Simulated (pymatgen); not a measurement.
# X-ray and neutron powder patterns of KHO

KHO, monoclinic, space group P2₁ (No. 4), with a = 3.909 Å, b = 3.977 Å, c = 5.507 Å and β = 110.0° (computed by DFT). Both patterns were computed from this one structure by kinematic theory, for Co Kα₁ radiation (1.7890 Å) and neutrons of 1.1545 Å (nuclear scattering alone). The axis Q = 4π sin θ/λ doesn’t depend on the wavelength, so lines of the same planes stand at the same place.

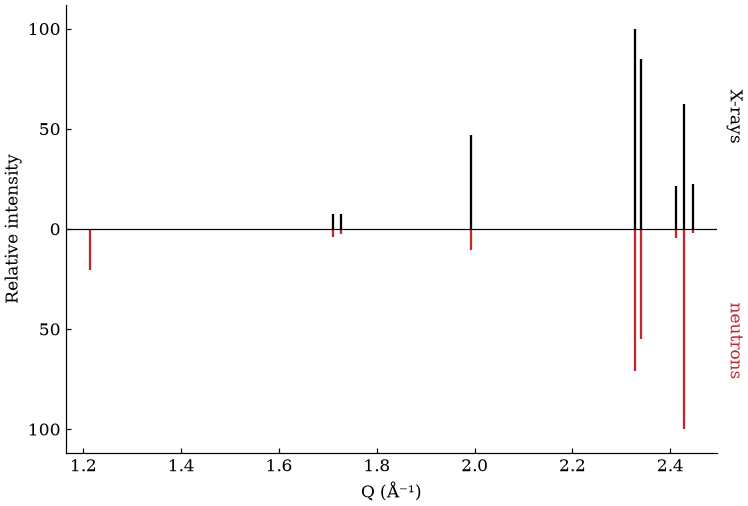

In the range that both cover, (110) (d = 2.699 Å) is the strongest line with X-rays and (002) (d = 2.588 Å) with neutrons. (002) goes from 63 % with X-rays to 100 % with neutrons. (011) goes from 47 % with X-rays to 11 % with neutrons. X-rays scatter from electrons, so K with 19 of them outweighs H with 1, and the atoms' scattering falls off towards high Q. Neutrons scatter from nuclei, without such a fall-off, and with scattering lengths that have nothing to do with the number of electrons: 3.7 fm for K, 5.8 fm for O and −3.7 fm for H. The negative sign of H means a phase opposite to that of the other nuclei. The X-ray pattern was computed with the atoms at rest, the neutron pattern with B factors of 0.3 to 0.4 Å². Both patterns are scaled to their strongest line in the range shown; lines under about 1 % are missing. Whether KHO takes this structure at room conditions isn't tested here.

Run times and hardware (pymatgen, KHO), all on 1 thread of AMD EPYC 7R43 (Zen 3), shared host:

| run | wall time |
| --- | --- |
| X-ray powder pattern | 2.5 s |
| neutron powder pattern | 2.2 s |
